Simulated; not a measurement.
# Phonons of LiH, coloured by their Grüneisen parameters

LiH, cubic, space group Fm3̄m (No. 225), with a = 3.910 Å. Phonons computed with LDA in Quantum ESPRESSO and phonopy by finite displacements in a 4 × 4 × 4 supercell (a plane-wave cutoff of 612 eV and 8 × 8 × 8 k-points for the unit cell).

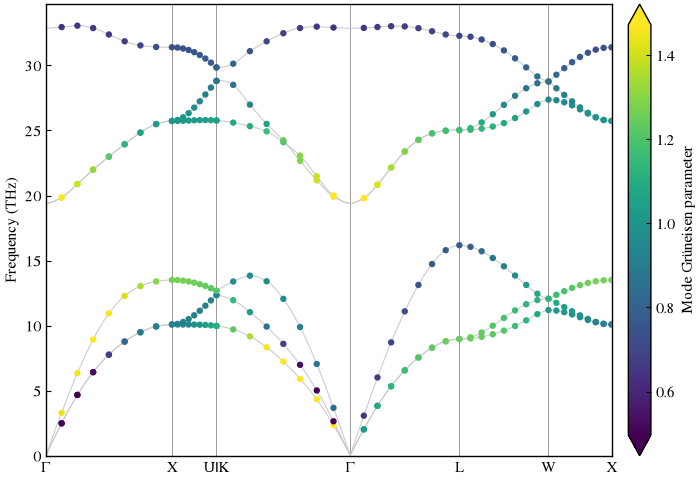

The Grüneisen parameter of a mode, −d ln ω / d ln V, tells how its frequency responds to a change of volume; here it comes from phonons at 98.5 and 101.5 % of the volume. Apart from Γ itself it runs on this path from 0.32 (between Γ and X, about 13 % of the way from Γ, 2.49 THz) to 1.57 (between Γ and K, about 37 % of the way from Γ, 5.91 THz). All the modes shown soften when the crystal expands.

Measured cost of this study's runs, whether or not they are used above (LDA, LiH, cutoff 45 Ry), on shared hosts:

| program | run | atoms | k-mesh | supercell | hardware | runs | wall time |
| --- | --- | --- | --- | --- | --- | --- | --- |
| Quantum ESPRESSO's pw.x | SCF | 2 | 8×8×8 | – | 8 MPI ranks of Arm Neoverse V1 | 1 | 1.1 s |
| Quantum ESPRESSO's pw.x | cell relaxation | 2 | 10×10×10 | – | 8 MPI ranks of Arm Neoverse V1 | 1 | 2.8 s |
| Quantum ESPRESSO's pw.x | SCF | 2 | 12×12×12 | – | 8 MPI ranks of Arm Neoverse V1 | 6 | 1.2 s each |
| Quantum ESPRESSO's ph.x | phonons by linear response | 2 | 12×12×12 | – | 8 MPI ranks of Arm Neoverse V1 | 6 | 5.9 to 6.6 s each |
| Quantum ESPRESSO's pw.x | SCF | 128 in the unit cell | 2×2×2 | 4×4×4 | 4 MPI ranks of Arm Neoverse V1 | 7 | 12 to 16 min each |

Each time is that of one step. Some steps read the files of earlier runs, which need not all be listed here.

[This study's Quantum ESPRESSO runs used version 7.5.]
